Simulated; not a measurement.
## Geometry relaxation, with input and output: HfO2 (part 1 of 2)

System: HfO2 (P2₁/c, 12 atoms in the cell).
Method: DFT, PBE, plane-wave PAW, default files, scalar-relativistic, PAW set soft_1, no spin polarisation.

The structure derives from an entry of the Crystallography Open Database. It belongs to a series of runs on one base structure; here: ions relaxed at fixed cell. Figures and captions count atoms from 1; the log counts them from 0 in places.

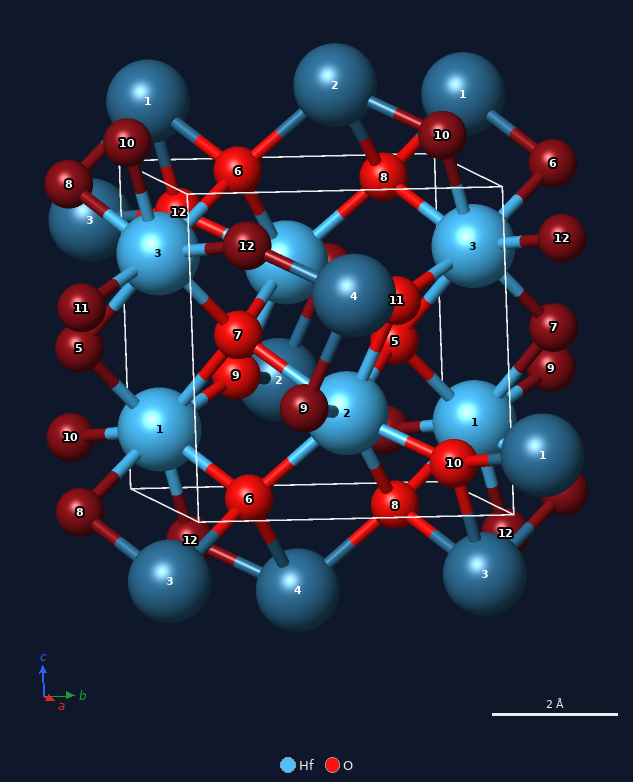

**Figure 1.** The structure as given in the input (ball-and-stick view of the cell of the calculation, seen slightly off an axis; neighbours outside the cell are drawn fainter; atoms are numbered from 1 in the order of the input).

Input:
```yaml
crystal:
  lattice:
    - [5.118, 0.0, 0.0]
    - [0.0, 5.1857, 0.0]
    - [-0.8586630598, 0.0, 5.2138671406]
  atoms:
    - { symbol: Hf, position: [0.2755, 0.0397, 0.208] }
    - { symbol: Hf, position: [0.7245, 0.5397, 0.292] }
    - { symbol: Hf, position: [0.7245, 0.9603, 0.792] }
    - { symbol: Hf, position: [0.2755, 0.4603, 0.708] }
    - { symbol: O, position: [0.4487, 0.7581, 0.4801] }
    - { symbol: O, position: [0.5513, 0.2581, 0.0199] }
    - { symbol: O, position: [0.5513, 0.2419, 0.5199] }
    - { symbol: O, position: [0.4487, 0.7419, 0.9801] }
    - { symbol: O, position: [0.0742, 0.3316, 0.3467] }
    - { symbol: O, position: [0.9258, 0.8316, 0.1533] }
    - { symbol: O, position: [0.9258, 0.6684, 0.6533] }
    - { symbol: O, position: [0.0742, 0.1684, 0.8467] }
kpoints:
  mp_grid: { grid: [5, 5, 5] }
scf:
  occupations: { method: fermi_dirac, width: 0.01 }
hamiltonian:
  xc: pbe
  pseudopotentials: { kind: paw, paw: { folder: soft_1 } }
output:
  forces: true
  stress: true
  populations: true
  efg:
    quadrupole_moments_barn: { Hf: 3.365, O: -0.02558 }
    contact_densities: true
relax:
  f_tol: 0.02
  max_steps: 60
```

Run on 2 threads of Arm Neoverse N1, 54 GiB of memory available, shared host.

Run as:
```bash
dft run input.yaml --threads 2 --pin off --max-ram 4096MiB --backend cpu --events-out ev --progress --plain --runs-dir out
```

Log:
```
Warning: output.stress: scf.convergence.dr2_threshold = 1e-7 eV (the SCF's general default) is looser than the 1.2e-9 eV advised for a printed stress (1e-10 eV for each atom of the cell: 12). What an SCF threshold leaves in a stress goes as its square root, and in the free energy as the threshold itself, and one threshold admits the most on a small cell: of the crystals measured, under no hybrid functional and no lock of the moments, on runs that ended without the residual-converged pass, on stresses that held no estimate of that error, the worst erred by over 100 MPa in a component at 1e-7 eV an atom and by under 5 at 1e-10. Every solve of this run answers to scf.convergence.dr2_threshold, and the tensor of one is reported: a single SCF on the reported geometry and on this run's grids (its basis.xc_grid and basis.ecutrho_ratio typed), with scf.convergence.dr2_threshold at 1.2e-9 eV or tighter, prints it and tightens no other solve. Else set scf.convergence.dr2_threshold to 1.2e-9 eV or tighter. The threshold is an SCF's pass mark: one that does not reach it within its budget of iterations ends unconverged, or closes short of it on a stop that the run arms, and scf.convergence.dr2_threshold's page says what that costs each kind of run
Hf: output.efg is read without spin–orbit coupling, which moves field gradients at and beside such atoms by some per cent and up to a factor of two; PAW files take it under magnetization.noncollinear and magnetization.spin_orbit
Engine: dft, aarch64-unknown-linux-gnu
Pseudopotentials: kind: paw
Pseudopotential: Hf, paw, valence charge 26, recommended cutoff 420 eV (normal), [file]
Pseudopotential: O, paw, valence charge 6, recommended cutoff 420 eV (normal), [file]
Functional definition: PBE
  parameter kappa = 0.804
  parameter beta = 0.06672455060314922
  exchange = pbe_x(kappa = kappa, mu = beta*pi^2/3)
  correlation = pbe_c(beta = beta)
Crystal: 12 atoms, lattice volume = 138.378 Å³
Basis set: ecut = 420 eV, 2699 PW (Γ), exchange–correlation on 72×72×72 points (8 copies of the dense FFT grid, shifted against one another)
Bands: 92, of which v1, the nominal top of the filled ones, is band 76 counted from 1 (75 counted from 0)
Symmetry: 4 space group operations
Space group: P21/c (ITA 14), of the structure as read, at distance tolerance 5.2e-5 Å
k-points: 39 of 125
Non-local potential: Hf, projectors of the file, l = 0: 3, l = 1: 2, l = 2: 2, l = 3: 3
Non-local potential: O, projectors of the file, l = 0: 2, l = 1: 2, l = 2: 1
PAW form: soft (Blöchl's): semilocal exchange-correlation on the pseudo side does not see the compensation charge
PAW one-centre angular grid: Hf, 590 points (default); XC on 64 Gauss nodes
PAW one-centre angular grid: O, 110 points (default); XC on 64 Gauss nodes
Initial density: superposition of atomic densities (chi_scale 0.1, normalization cell, long waves kept (reshape's long-wave potential 0.02 eV rms))
Initial wavefunctions: pseudopotential atomic-orbital guess
Functional: x = pbe(κ = 0.804, μ = 0.2195149727645171), c = pbe(β = 0.06672455060314922)
SCF iter   1: F=—  HF=-67452.573206 eV  |F-HF|=—  |Δ(HF+E_count)|=         —  Δρ=8.68e-2  dr2=8.49e0  ethr=3.10e-3  ⟨swp⟩=6.0  Hψ=10858  notcnv=0  defer=186
preconditioner: auto → Resta (q_TF=auto, 2.771 Å⁻¹)  ε∞=4.9  [insulator: Δε(μ)=3.379 eV  Ē_g=19.267 eV  σ=0.010 eV  W_gap=1.00  n_scr=52 (ndim 8)  ℏωp=37.9 eV  f_vac=0.008  D(μ)=0.00/eV (n_scr^D=0)  ε∞_Penn≈4.9]
SCF iter   2: F=—  HF=-67450.691846 eV  |F-HF|=—  |Δ(HF+E_count)|=    1.88e0  Δρ=4.22e-2  dr2=2.28e0  ethr=3.10e-3  ⟨swp⟩=2.0  Hψ=7177  notcnv=0  defer=391
SCF iter   3: F=—  HF=-67450.198169 eV  |F-HF|=—  |Δ(HF+E_count)|=   4.94e-1  Δρ=2.22e-2  dr2=6.16e-1  ethr=1.50e-3  ⟨swp⟩=2.0  Hψ=5770  notcnv=0  defer=391
SCF iter   4: F=—  HF=-67449.976077 eV  |F-HF|=—  |Δ(HF+E_count)|=   2.22e-1  Δρ=7.60e-3  dr2=6.41e-2  ethr=4.05e-4  ⟨swp⟩=2.9  Hψ=6522  notcnv=0  defer=391
SCF iter   5: F=—  HF=-67450.015391 eV  |F-HF|=—  |Δ(HF+E_count)|=   3.93e-2  Δρ=3.65e-3  dr2=1.71e-2  ethr=4.22e-5  ⟨swp⟩=2.3  Hψ=6102  notcnv=0  defer=390
SCF iter   6: F=—  HF=-67450.012771 eV  |F-HF|=—  |Δ(HF+E_count)|=   2.62e-3  Δρ=8.06e-4  dr2=9.61e-4  ethr=1.12e-5  ⟨swp⟩=2.1  Hψ=5888  notcnv=0  defer=390
SCF iter   7: F=—  HF=-67450.014608 eV  |F-HF|=—  |Δ(HF+E_count)|=   1.84e-3  Δρ=5.21e-4  dr2=3.26e-4  ethr=6.32e-7  ⟨swp⟩=2.0  Hψ=6800  notcnv=0  defer=390
SCF iter   8: F=—  HF=-67450.014845 eV  |F-HF|=—  |Δ(HF+E_count)|=   2.37e-4  Δρ=3.92e-4  dr2=1.59e-4  ethr=2.15e-7  ⟨swp⟩=2.0  Hψ=6376  notcnv=0  defer=390
SCF iter   9: F=-67450.014821 eV  HF=-67450.014815 eV  |F-HF|=5.90e-6  |Δ(HF+E_count)|=   2.95e-5  Δρ=6.84e-5  dr2=5.67e-6  ethr=6.58e-9  ⟨swp⟩=3.8  Hψ=16432  notcnv=0
SCF 1 converged in 9 iterations: F = -67450.014821 eV  dr2 = 5.67e-6
  greatest PAW one-centre occupation: 0.999 electrons in one spin orbital (limit 2), on the Hf atom at site 3 (counted from 0), in its partial waves of l = 0
relax step   1: F+E_penalty+E_count = -67450.01482098 eV  Δ(F+E_penalty+E_count) = +0.000e0 eV  max|allowed force component| = 4.154e-1 eV/Å  Δτ_max = 0.0000 Å  (9 SCF iters, dr2 threshold 1.00e-5 eV, accepted)
Initial density: handed on by an earlier stage of this run
Initial wavefunctions: those handed on with the density
iter 1 solved again at ethr=3.35e-5 eV; its pass at ethr=3.10e-3 eV (dr2=5.09e-2 eV) is discarded
SCF iter   1: F=—  HF=-67450.041501 eV  |F-HF|=—  |Δ(HF+E_count)|=         —  Δρ=8.38e-3  dr2=4.95e-2  ethr=3.35e-5  ⟨swp⟩=2.0  Hψ=10617  notcnv=0  defer=392
preconditioner: auto → Resta (q_TF=auto, 2.771 Å⁻¹)  ε∞=5.3  [insulator: Δε(μ)=4.020 eV  Ē_g=18.216 eV  σ=0.010 eV  W_gap=1.00  n_scr=52 (ndim 8)  ℏωp=37.9 eV  f_vac=0.078  D(μ)=0.00/eV (n_scr^D=0)  ε∞_Penn≈5.3]
SCF iter   2: F=—  HF=-67450.029425 eV  |F-HF|=—  |Δ(HF+E_count)|=   1.21e-2  Δρ=3.97e-3  dr2=8.28e-3  ethr=3.26e-5  ⟨swp⟩=2.4  Hψ=6261  notcnv=0  defer=392
SCF iter   3: F=—  HF=-67450.027807 eV  |F-HF|=—  |Δ(HF+E_count)|=   1.62e-3  Δρ=1.22e-3  dr2=6.04e-4  ethr=5.45e-6  ⟨swp⟩=3.0  Hψ=6468  notcnv=0  defer=392
SCF iter   4: F=—  HF=-67450.027957 eV  |F-HF|=—  |Δ(HF+E_count)|=   1.51e-4  Δρ=5.51e-4  dr2=1.84e-4  ethr=3.97e-7  ⟨swp⟩=2.0  Hψ=5739  notcnv=0  defer=392
SCF iter   5: F=—  HF=-67450.027960 eV  |F-HF|=—  |Δ(HF+E_count)|=   3.07e-6  Δρ=1.02e-4  dr2=9.04e-6  ethr=7.09e-9  ⟨swp⟩=5.4  Hψ=18031  notcnv=0
SCF iter   6: F=-67450.027950 eV  HF=-67450.027949 eV  |F-HF|=7.51e-7  |Δ(HF+E_count)|=   1.10e-5  Δρ=4.99e-5  dr2=3.08e-6  ethr=5.95e-9  ⟨swp⟩=5.6  Hψ=14820  notcnv=0
SCF 2 converged in 6 iterations: F = -67450.027950 eV  dr2 = 3.08e-6
relax step   2: F+E_penalty+E_count = -67450.02795022 eV  Δ(F+E_penalty+E_count) = -1.313e-2 eV  max|allowed force component| = 2.135e-1 eV/Å  Δτ_max = 0.0331 Å  (6 SCF iters, dr2 threshold 1.08e-5 eV, accepted)
SCF iter   1: F=—  HF=-67450.048181 eV  |F-HF|=—  |Δ(HF+E_count)|=         —  Δρ=3.80e-3  dr2=1.04e-2  ethr=6.56e-5  ⟨swp⟩=3.0  Hψ=7235  notcnv=0  defer=388
preconditioner: auto → Resta (q_TF=auto, 2.771 Å⁻¹)  ε∞=5.3  [insulator: Δε(μ)=4.130 eV  Ē_g=18.225 eV  σ=0.010 eV  W_gap=1.00  n_scr=52 (ndim 8)  ℏωp=37.9 eV  f_vac=0.078  D(μ)=0.00/eV (n_scr^D=0)  ε∞_Penn≈5.3]
SCF iter   2: F=—  HF=-67450.045644 eV  |F-HF|=—  |Δ(HF+E_count)|=   2.54e-3  Δρ=1.80e-3  dr2=1.67e-3  ethr=6.82e-6  ⟨swp⟩=2.1  Hψ=4373  notcnv=0  defer=388
SCF iter   3: F=—  HF=-67450.045254 eV  |F-HF|=—  |Δ(HF+E_count)|=   3.90e-4  Δρ=5.39e-4  dr2=1.03e-4  ethr=1.10e-6  ⟨swp⟩=2.4  Hψ=6272  notcnv=0  defer=388
SCF iter   4: F=—  HF=-67450.045288 eV  |F-HF|=—  |Δ(HF+E_count)|=   3.39e-5  Δρ=2.40e-4  dr2=3.16e-5  ethr=6.81e-8  ⟨swp⟩=2.0  Hψ=5734  notcnv=0  defer=388
SCF iter   5: F=—  HF=-67450.045288 eV  |F-HF|=—  |Δ(HF+E_count)|=   3.70e-7  Δρ=4.25e-5  dr2=1.57e-6  ethr=1.87e-9  ⟨swp⟩=5.2  Hψ=17855  notcnv=0
SCF iter   6: F=-67450.045286 eV  HF=-67450.045286 eV  |F-HF|=1.08e-7  |Δ(HF+E_count)|=   1.85e-6  Δρ=1.89e-5  dr2=4.32e-7  ethr=1.03e-9  ⟨swp⟩=5.6  Hψ=14388  notcnv=0
SCF 3 converged in 6 iterations: F = -67450.045286 eV  dr2 = 4.32e-7
relax step   3: F+E_penalty+E_count = -67450.04528639 eV  Δ(F+E_penalty+E_count) = -1.734e-2 eV  max|allowed force component| = 5.925e-2 eV/Å  Δτ_max = 0.0167 Å  (6 SCF iters, dr2 threshold 2.85e-6 eV, accepted)
SCF iter   1: F=—  HF=-67450.049000 eV  |F-HF|=—  |Δ(HF+E_count)|=         —  Δρ=3.18e-3  dr2=7.57e-3  ethr=2.53e-4  ⟨swp⟩=4.0  Hψ=7166  notcnv=0  defer=380
preconditioner: auto → Resta (q_TF=auto, 2.771 Å⁻¹)  ε∞=5.3  [insulator: Δε(μ)=4.097 eV  Ē_g=18.217 eV  σ=0.010 eV  W_gap=1.00  n_scr=52 (ndim 8)  ℏωp=37.9 eV  f_vac=0.078  D(μ)=0.00/eV (n_scr^D=0)  ε∞_Penn≈5.3]
SCF iter   2: F=—  HF=-67450.048886 eV  |F-HF|=—  |Δ(HF+E_count)|=   1.13e-4  Δρ=1.83e-3  dr2=2.69e-3  ethr=4.98e-6  ⟨swp⟩=2.0  Hψ=4450  notcnv=0  defer=380
SCF iter   3: F=—  HF=-67450.049083 eV  |F-HF|=—  |Δ(HF+E_count)|=   1.97e-4  Δρ=5.81e-4  dr2=3.48e-4  ethr=1.77e-6  ⟨swp⟩=2.0  Hψ=5636  notcnv=0  defer=380
SCF iter   4: F=—  HF=-67450.049067 eV  |F-HF|=—  |Δ(HF+E_count)|=   1.62e-5  Δρ=1.72e-4  dr2=3.34e-5  ethr=2.29e-7  ⟨swp⟩=2.0  Hψ=5470  notcnv=0  defer=380
SCF iter   5: F=—  HF=-67450.049008 eV  |F-HF|=—  |Δ(HF+E_count)|=   5.87e-5  Δρ=5.01e-5  dr2=2.38e-6  ethr=2.20e-8  ⟨swp⟩=2.0  Hψ=5464  notcnv=0  defer=380
SCF iter   6: F=—  HF=-67450.049010 eV  |F-HF|=—  |Δ(HF+E_count)|=   2.30e-6  Δρ=3.00e-5  dr2=9.43e-7  ethr=1.56e-9  ⟨swp⟩=2.0  Hψ=5560  notcnv=0  defer=380
SCF iter   7: F=-67450.049010 eV  HF=-67450.049010 eV  |F-HF|=4.74e-8  |Δ(HF+E_count)|=   6.49e-8  Δρ=5.94e-6  dr2=4.43e-8  ethr=6.58e-11  ⟨swp⟩=4.6  Hψ=16035  notcnv=0
SCF 4 converged in 7 iterations: F = -67450.049010 eV  dr2 = 4.43e-8
relax step   4: F+E_penalty+E_count = -67450.04901041 eV  Δ(F+E_penalty+E_count) = -3.724e-3 eV  max|allowed force component| = 7.961e-2 eV/Å  Δτ_max = 0.0455 Å  (7 SCF iters, accepted)
SCF iter   1: F=—  HF=-67450.049868 eV  |F-HF|=—  |Δ(HF+E_count)|=         —  Δρ=1.15e-3  dr2=9.55e-4  ethr=7.20e-7  ⟨swp⟩=3.0  Hψ=8363  notcnv=0  defer=383
preconditioner: auto → Resta (q_TF=auto, 2.771 Å⁻¹)  ε∞=5.3  [insulator: Δε(μ)=4.129 eV  Ē_g=18.222 eV  σ=0.010 eV  W_gap=1.00  n_scr=52 (ndim 8)  ℏωp=37.9 eV  f_vac=0.077  D(μ)=0.00/eV (n_scr^D=0)  ε∞_Penn≈5.3]
SCF iter   2: F=—  HF=-67450.049644 eV  |F-HF|=—  |Δ(HF+E_count)|=   2.24e-4  Δρ=5.49e-4  dr2=1.84e-4  ethr=6.28e-7  ⟨swp⟩=2.0  Hψ=4375  notcnv=0  defer=383
SCF iter   3: F=—  HF=-67450.049531 eV  |F-HF|=—  |Δ(HF+E_count)|=   1.13e-4  Δρ=1.83e-4  dr2=1.97e-5  ethr=1.21e-7  ⟨swp⟩=2.0  Hψ=6254  notcnv=0  defer=383
SCF iter   4: F=—  HF=-67450.049531 eV  |F-HF|=—  |Δ(HF+E_count)|=   3.60e-7  Δρ=6.84e-5  dr2=4.89e-6  ethr=1.29e-8  ⟨swp⟩=2.0  Hψ=5545  notcnv=0  defer=383
SCF iter   5: F=—  HF=-67450.049531 eV  |F-HF|=—  |Δ(HF+E_count)|=   2.62e-7  Δρ=1.97e-5  dr2=6.94e-7  ethr=3.21e-9  ⟨swp⟩=2.1  Hψ=5091  notcnv=0  defer=383
SCF iter   6: F=-67450.049531 eV  HF=-67450.049531 eV  |F-HF|=1.72e-7  |Δ(HF+E_count)|=   4.34e-8  Δρ=9.95e-6  dr2=1.38e-7  ethr=3.21e-10  ⟨swp⟩=5.5  Hψ=15111  notcnv=0
SCF 5 converged in 6 iterations: F = -67450.049531 eV  dr2 = 1.38e-7
relax step   5: F+E_penalty+E_count = -67450.04953077 eV  Δ(F+E_penalty+E_count) = -5.204e-4 eV  max|allowed force component| = 2.007e-2 eV/Å  Δτ_max = 0.0047 Å  (6 SCF iters, dr2 threshold 4.88e-7 eV, accepted)
SCF iter   1: F=—  HF=-67450.049683 eV  |F-HF|=—  |Δ(HF+E_count)|=         —  Δρ=3.14e-4  dr2=7.09e-5  ethr=2.00e-6  ⟨swp⟩=2.0  Hψ=5645  notcnv=0  defer=383
preconditioner: auto → Resta (q_TF=auto, 2.771 Å⁻¹)  ε∞=5.3  [insulator: Δε(μ)=4.120 eV  Ē_g=18.220 eV  σ=0.010 eV  W_gap=1.00  n_scr=52 (ndim 8)  ℏωp=37.9 eV  f_vac=0.077  D(μ)=0.00/eV (n_scr^D=0)  ε∞_Penn≈5.3]
SCF iter   2: F=—  HF=-67450.049605 eV  |F-HF|=—  |Δ(HF+E_count)|=   7.83e-5  Δρ=1.62e-4  dr2=1.75e-5  ethr=4.66e-8  ⟨swp⟩=1.8  Hψ=4221  notcnv=0  defer=383
SCF iter   3: F=—  HF=-67450.049603 eV  |F-HF|=—  |Δ(HF+E_count)|=   1.43e-6  Δρ=5.05e-5  dr2=2.10e-6  ethr=1.15e-8  ⟨swp⟩=2.0  Hψ=5996  notcnv=0  defer=383
SCF iter   4: F=—  HF=-67450.049603 eV  |F-HF|=—  |Δ(HF+E_count)|=   2.89e-8  Δρ=2.06e-5  dr2=5.29e-7  ethr=1.38e-9  ⟨swp⟩=2.0  Hψ=5545  notcnv=0  defer=383
SCF iter   5: F=-67450.049603 eV  HF=-67450.049603 eV  |F-HF|=2.80e-8  |Δ(HF+E_count)|=   1.07e-7  Δρ=7.10e-6  dr2=6.69e-8  ethr=6.58e-11  ⟨swp⟩=4.6  Hψ=16319  notcnv=0
SCF 6 converged in 5 iterations: F = -67450.049603 eV  dr2 = 6.69e-8
relax step   6: F+E_penalty+E_count = -67450.04960318 eV  Δ(F+E_penalty+E_count) = -7.241e-5 eV  max|allowed force component| = 9.241e-4 eV/Å  Δτ_max = 0.0029 Å  (5 SCF iters, accepted)
```

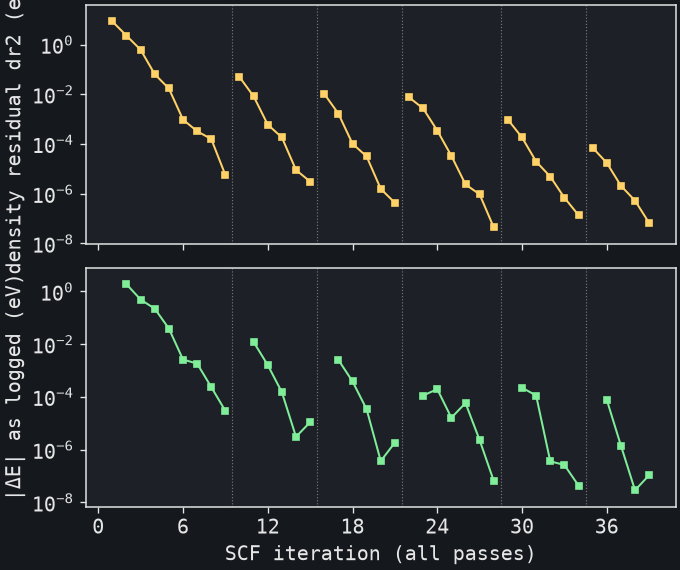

**Figure 2.** Convergence of the self-consistent field: density residual dr2 and size of the energy change against the SCF iteration. The dotted lines part the SCF passes of the relaxation: geometry steps, rejected trials and re-solves on a re-selected basis. The 6 passes take 5 to 9 iterations each, 39 in all.

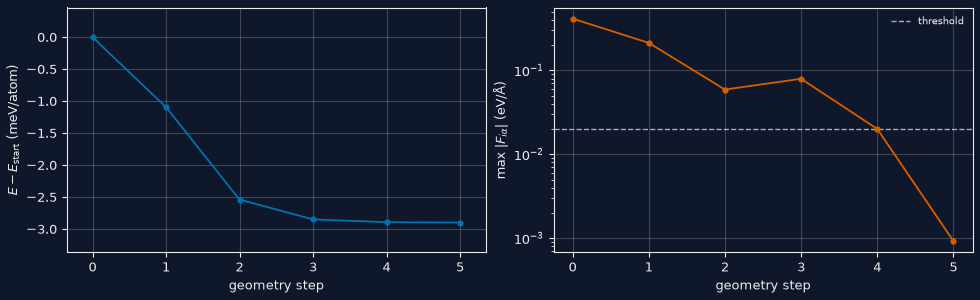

**Figure 3.** Progress of the relaxation, step by step (the first geometry is step 0 here and step 1 in the log).

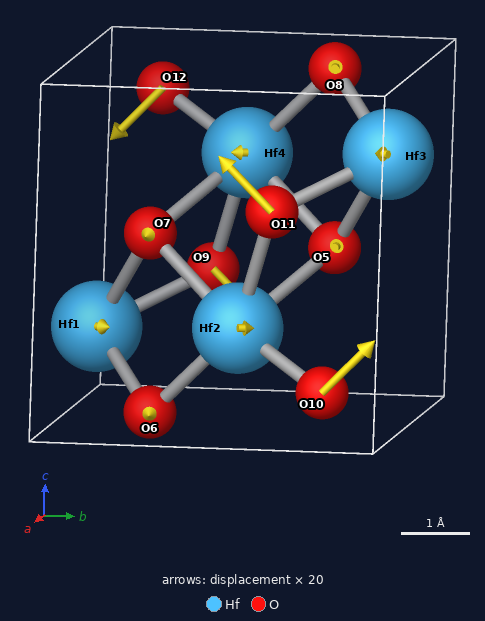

**Figure 4.** The starting structure with the displacements as yellow arrows, magnified 20 times (ball-and-stick view of the cell of the calculation, seen slightly off an axis). The largest moves, 0.058 Å, are those of O9, O10, O11 and O12. Largest moves by element: O 0.058 Å, Hf 0.013 Å. The cell doesn't change. Among the contacts that change: Hf1–O12 2.124 → 2.148 Å, Hf1–O10 2.070 → 2.054 Å, Hf1–O9 2.034 → 2.045 Å, Hf1–O7 2.248 → 2.243 Å. Among the angles that change: Hf1–O12–Hf4 111.0° → 108.9°. The space group stays P2_1/c (No. 14). The energy falls by 2.9 meV per atom in 5 geometry steps. The largest force component goes from 0.42 to 0.00092 eV/Å. (Atoms are counted from 1 in the order of the input.)

```
NSCF: frozen V_eff on 39 k-points
the band table was solved once a step of the walk had ended and its energy, with any forces and stress, was formed, with the checks that follow a solve (17319 applications of the Hamiltonian). They found nothing against the state; the energy, forces and stress were not computed again (output.eigenvalues in the input reference)
SCF converged after 5 iterations
Free energy (F): -67450.049603 eV
Harris-Foulkes:  -67450.049603 eV  (|F-HF|=2.80e-8)
Internal energy: -67450.049603 eV  (E = F + TS)
E sigma→0 (E₀):  -67450.049603 eV
Fermi energy:    15.050733 eV
--- Per-component energies (eV) ---
  E_band       = -165.692347
  E_kinetic    = 2974.290085
  E_local      = -29540.887500  (includes V_loc(G=0)·N_el)
  E_nonlocal   = 676.134335
  E_hartree    = 14039.511825
  E_xc         = -1639.642944
  E_vxc        = -1751.388199  (∫ρ·V_xc dr)
  E_paw        = -32103.476439  (= ΣΔE_a)
  E_vpaw       = -602.874115  (= ΣTr[D̂ρ^β])
  E_aug_tail   = 0.006530  (compensation charges beyond the density's cutoff)
  E_ewald      = -21855.985495
  E_smearing   = -0.000000  (= −TS)
  E_closure    = -0.000000  (closes the sum)
  Σ components = -67450.049603   (vs F -67450.049603, Δ=0.00e0)
```

Timing: the run behind this (12 atoms in its input) took 3.1 min of wall time on 2 threads of Arm Neoverse N1. The machine was shared, and the program was a development build.
